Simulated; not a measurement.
**BAs: density, localisation and related maps**

Input file:

```
crystal:
  lattice:
    - [-0.04777, 2.364615, 2.364615]
    - [2.364615, -0.04777, 2.364615]
    - [2.364615, 2.364615, -0.04777]
  atoms:
    - { symbol: B, position: [0.0, 0.0, 0.0] }
    - { symbol: As, position: [0.75, 0.75, 0.75] }
kpoints:
  mp_grid: { grid: [15, 15, 15] }
scf:
  occupations: { method: fermi_dirac, width: 0.03 }
hamiltonian:
  xc: lda
  pseudopotentials: { kind: paw }
output:
  forces: true
  stress: true
  eigenvalues: true
  efg: { contact_densities: true }
  write_density: true
  write_potential: true
  elf: true
  volumetric_format: npy
```

Command:

```sh
dft run input.yaml --threads 1 --pin off --max-ram 3072MiB --backend cpu --events-out ev --progress --plain --runs-dir out
```

Below, planes, directions and counts refer to the conventional cell (a = 3.41 Å, b = 3.41 Å, c = 8.11 Å, α = 90.00°, β = 90.00°, γ = 120.00°).

Space group R3m; changed on purpose from its base cell (equal xy, yz and zx shear strains of -2 %, PAW files); computed pressure about −4 GPa in this cell.

Computed with DFT, LDA, PAW with the program's default frozen-core files, scalar-relativistic.

The density is the valence pseudo-density of a PAW calculation; it isn't the true density close to the nuclei.

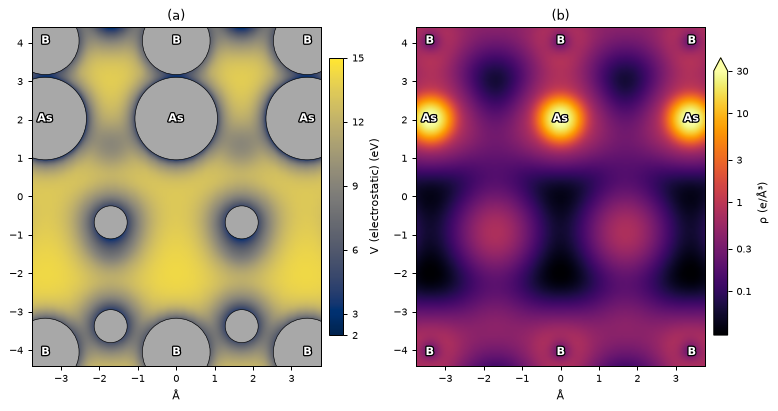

Figure 1. (a) electrostatic potential (local pseudopotential plus Hartree) felt by an electron; (b) valence pseudo-density on the (010) plane of the conventional cell. Grey discs cover the atomic cores in the potential map.

> Interpret the plot.

The plane passes through B and As nuclei.
B–As (2.03 Å): ρ at the midpoint is about 0.84 e/Å³.
Between the atoms the lowest density in this plane is 0.03 e/Å³.
Outside the cores the potential energy rises away from the atoms and is highest about 2.0 Å from the nearest atoms; its zero is arbitrary.

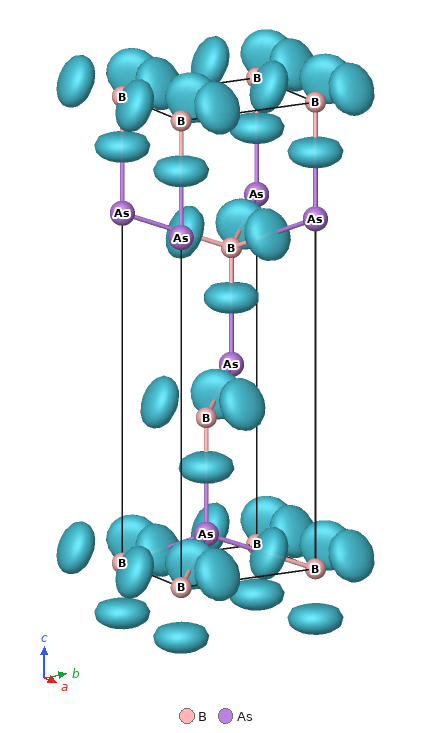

Figure 2. Isosurface of the electron localisation function at 0.8 (cyan), seen slightly off an axis. Core shells and regions of very low density are left out. Sticks mark near contacts.

> Describe the localisation domains.

The ELF exceeds this value in twelve regions between bonded As–B atoms (shared pairs), counted in one cell of 6 atoms. Any copies at cell faces, edges or corners count once.


B–As (2.03 Å): the ELF peaks at about 0.90 between the atoms; localised, covalent bonding. B–As (2.08 Å): the ELF peaks at about 0.90 between the atoms, as expected for localised, covalent bonding.

Run time: the run behind this (2 atoms in its input) took 13 s of wall time on one thread of Arm Neoverse V2, with a peak memory of 0.44 GiB. The host was shared, so the time is rough. The program was a development build.
